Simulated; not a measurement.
# Run report: Si$_{4}$C$_{4}$F, geometry relaxation (part 1 of 4)

System: Si$_{4}$C$_{4}$F (slab, 9 atoms in the cell).
Method: DFT PBE, scalar-relativistic, plane waves, PAW, PAW set soft_1, spin-polarised.

The structure derives from an entry of the Crystallography Open Database. The input holds or restrains some coordinates. Forces given for the steps count only the free coordinates. Figures and captions count atoms from 1; the log counts them from 0 in places.

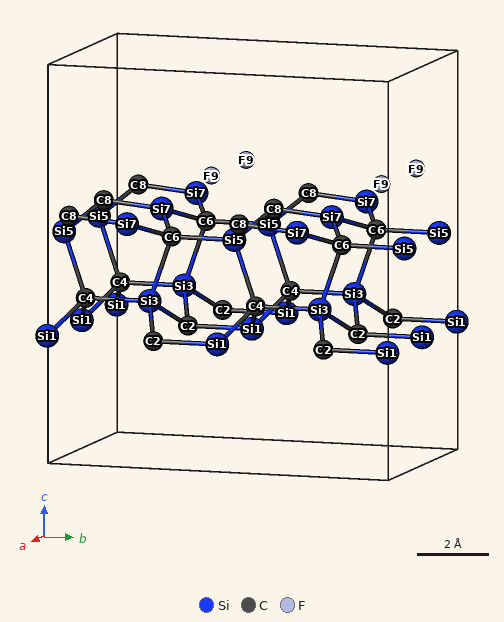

Figure 1. The input geometry (ball-and-stick view of the 2 × 2 repeat of the cell, with the vacuum cut short, seen slightly off an axis; atoms are numbered from 1 in the order of the input). An atom can appear more than once, as a periodic image.

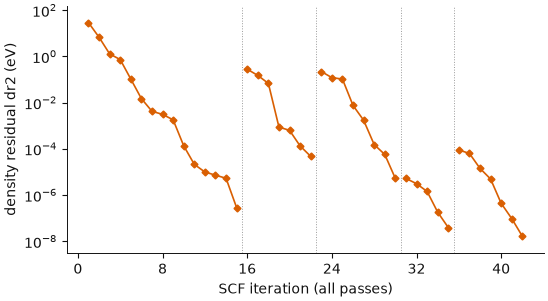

Figure 2. Convergence of the self-consistent field: density residual dr2 against the SCF iteration. The dotted lines part the SCF passes of the relaxation: geometry steps, rejected trials and re-solves on a re-selected basis. The 5 passes take 5 to 15 iterations each, 42 in all.

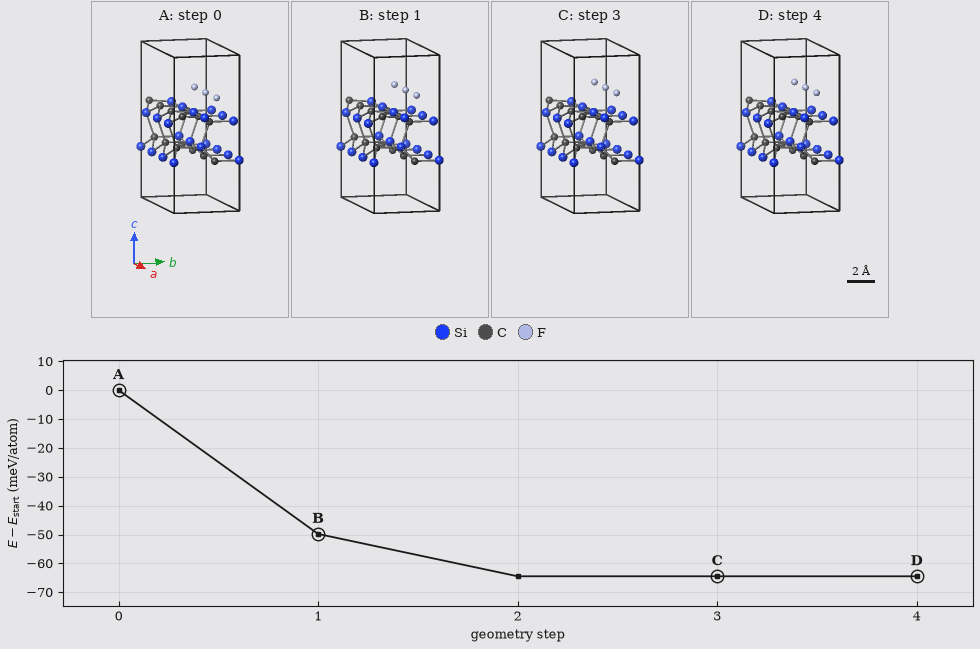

Figure 3. Frames of the restrained relaxation (ball-and-stick view of the 3 × 1 repeat of the cell, with the vacuum cut short, seen slightly off an axis) above the curves, on which the letters mark them (the first geometry is step 0 here and step 1 in the log).

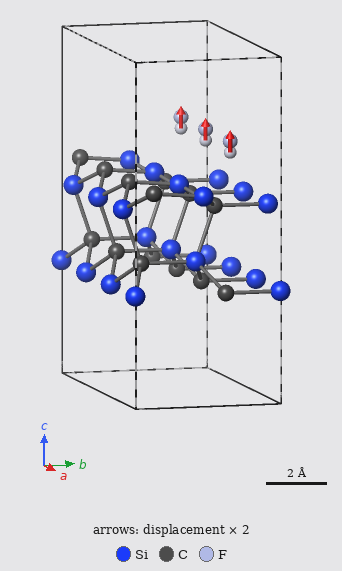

Figure 4. Start (faint) and end (solid) with the displacements as red arrows, magnified 2 times (ball-and-stick view of the 3 × 1 repeat of the cell, with the vacuum cut short, seen slightly off an axis). After 4 geometry steps the energy has fallen by 64.5 meV per atom. Largest force component: 3.4 eV/Å at the start, 0.0016 eV/Å at the end. The largest move is that of F9, 0.38 Å. Si and C stay in place. The cell doesn't change. (Atoms are counted from 1 in the order of the input.)

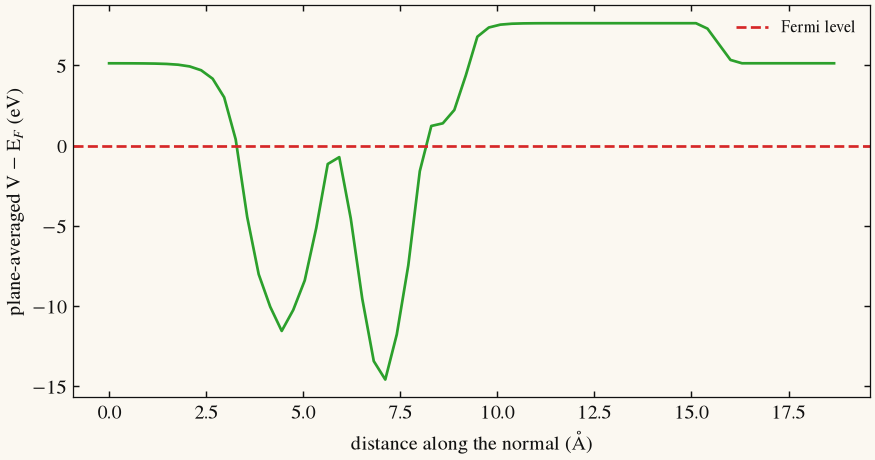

Figure 5. Plane average of the electrostatic potential energy of an electron across the cell, from the Fermi level. The vacuum level lies 7.62 eV above the Fermi level on the upper side and 5.13 eV on the lower.

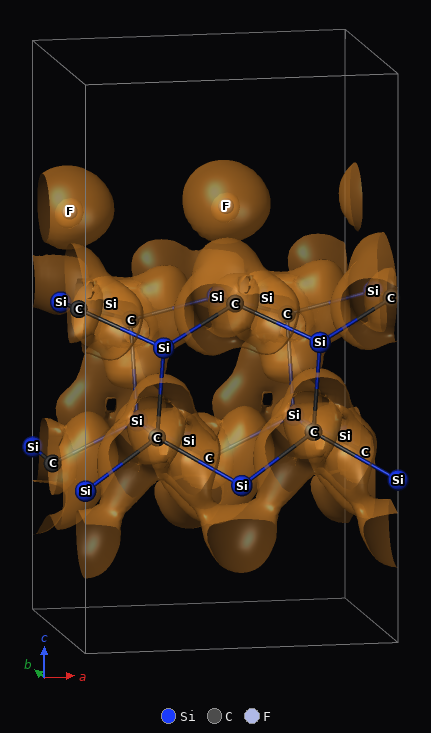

Figure 6. Isosurface of the ELF at 0.7 (orange), seen slightly off an axis. Only the valence region is drawn (cores and ρ < 0.01 e/Å³ removed). Sticks mark near contacts. Profiles from the grid: Si–C (1.74 Å): the ELF peaks at about 0.90 between the atoms (a covalent bond). In a PAW calculation such maps are meaningful between the atoms, not at the nuclei.

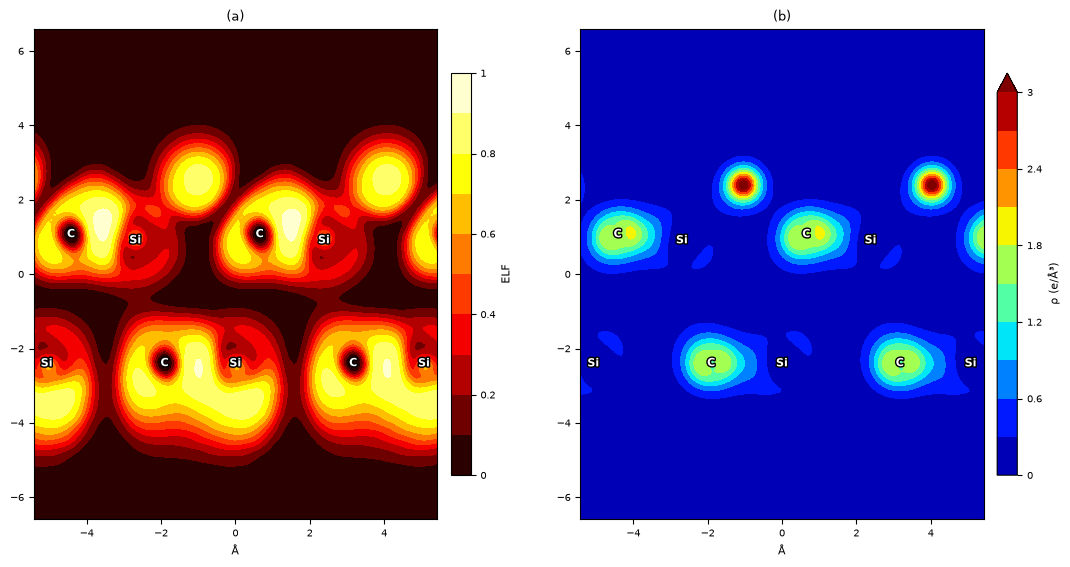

Figure 7. (a) ELF; (b) valence electron density on the (100) plane of the calculation cell, a cut from vacuum to vacuum. Atoms in the plane: Si and C. Si–C (1.74 Å): ρ at the midpoint is about 1.1 e/Å³; the ELF peaks at about 0.90 between the atoms, as expected for localised, shared-pair bonding. The density dies away to nearly zero in the vacuum.

These pictures come from the run below.

Input
```yaml
crystal:
  lattice:
    - [3.0920147307, 0.0, 0.0]
    - [0.0, 5.073820934, 0.0]
    - [0.0, 0.0, 18.9686857406]
  atoms:
    - { symbol: Si, position: [0.0, 0.9954360513, 0.210873861] }
    - { symbol: C, position: [0.0, 0.6195639487, 0.210873861] }
    - { symbol: Si, position: [0.5, 0.4954360513, 0.2579297183] }
    - { symbol: C, position: [0.5, 0.1195639487, 0.2579297183] }
    - { symbol: Si, position: [0.5, 0.9936728425, 0.3565277208] }
    - { symbol: C, position: [0.5, 0.6250367734, 0.3569005386] }
    - { symbol: Si, position: [0.0, 0.4650509221, 0.3853429991] }
    - { symbol: C, position: [0.0, 0.1238202505, 0.3937376497] }
    - { symbol: F, position: [0.1666666667, 0.7904869172, 0.443293007], spin: 1.0 }
basis:
  ecutwfc: 420
kpoints:
  mp_grid: { grid: [9, 5, 1] }
hamiltonian:
  xc: pbe
  pseudopotentials: { kind: paw, paw: { folder: soft_1 } }
scf:
  occupations: { method: gaussian, width: 0.05 }
output:
  forces: true
  eigenvalues: true
  populations: true
  write_density: true
  write_potential: true
  elf: true
  volumetric_format: npy
magnetization:
  spin_polarized: true
relax:
  adjacent_minimum: "off"
  f_tol: 0.025
  max_steps: 16
  constraints: [{ sites: [0, 1, 2, 3, 4, 5, 6, 7] }, { sites: [8], fix: xy }]
efield:
  axis: 3
  dipole_correction: true
  ramp_width: 0.04
```

Launched with:
```bash
dft run input.yaml --threads 2 --pin off --max-ram 6144MiB --backend cpu --events-out ev --progress --plain --runs-dir out
```

Output
```
Engine: dft, x86_64-unknown-linux-gnu
Pseudopotentials: kind: paw
Pseudopotential: Si, paw, valence charge 4, recommended cutoff 420 eV (normal), [file]
Pseudopotential: C, paw, valence charge 4, recommended cutoff 420 eV (normal), [file]
Pseudopotential: F, paw, valence charge 7, recommended cutoff 420 eV (normal), [file]
Functional definition: PBE
  parameter kappa = 0.804
  parameter beta = 0.06672455060314922
  exchange = pbe_x(kappa = kappa, mu = beta*pi^2/3)
  correlation = pbe_c(beta = beta)
Crystal: 9 atoms, lattice volume = 297.587 Å³
Basis set: ecut = 420 eV, 5805 PW (Γ), exchange–correlation on 48×72×256 points (8 copies of the dense FFT grid, shifted against one another)
Bands: 29, of which v1, the nominal top of the filled ones, is band 20 counted from 1 (19 counted from 0)
Symmetry: 1 space group operations
k-points: 23 of 45 (time reversal used)
Non-local potential: Si, projectors of the file, l = 0: 2, l = 1: 2, l = 2: 1
Non-local potential: C, projectors of the file, l = 0: 2, l = 1: 2, l = 2: 1
Non-local potential: F, projectors of the file, l = 0: 2, l = 1: 2, l = 2: 1
PAW form: soft (Blöchl's): semilocal exchange-correlation on the pseudo side does not see the compensation charge
PAW one-centre angular grid: Si, 110 points (default); XC on 64 Gauss nodes
PAW one-centre angular grid: C, 110 points (default); XC on 64 Gauss nodes
PAW one-centre angular grid: F, 110 points (default); XC on 64 Gauss nodes
Initial density: superposition of atomic densities (neutral atoms: chi_scale 0, normalization atom)
Starting moments: Σ|m| = 1 μB on 1 of 9 sites
Initial wavefunctions: pseudopotential atomic-orbital guess
Functional: x = pbe(κ = 0.804, μ = 0.2195149727645171), c = pbe(β = 0.06672455060314922)
```

Run time: the PBE relaxation behind this (9 atoms in its input) took 81 s (wall time) on 2 threads of Intel Xeon 6975P-C (Granite Rapids), with a peak memory of 0.74 GiB. The host was shared with other jobs. The program was a development build.
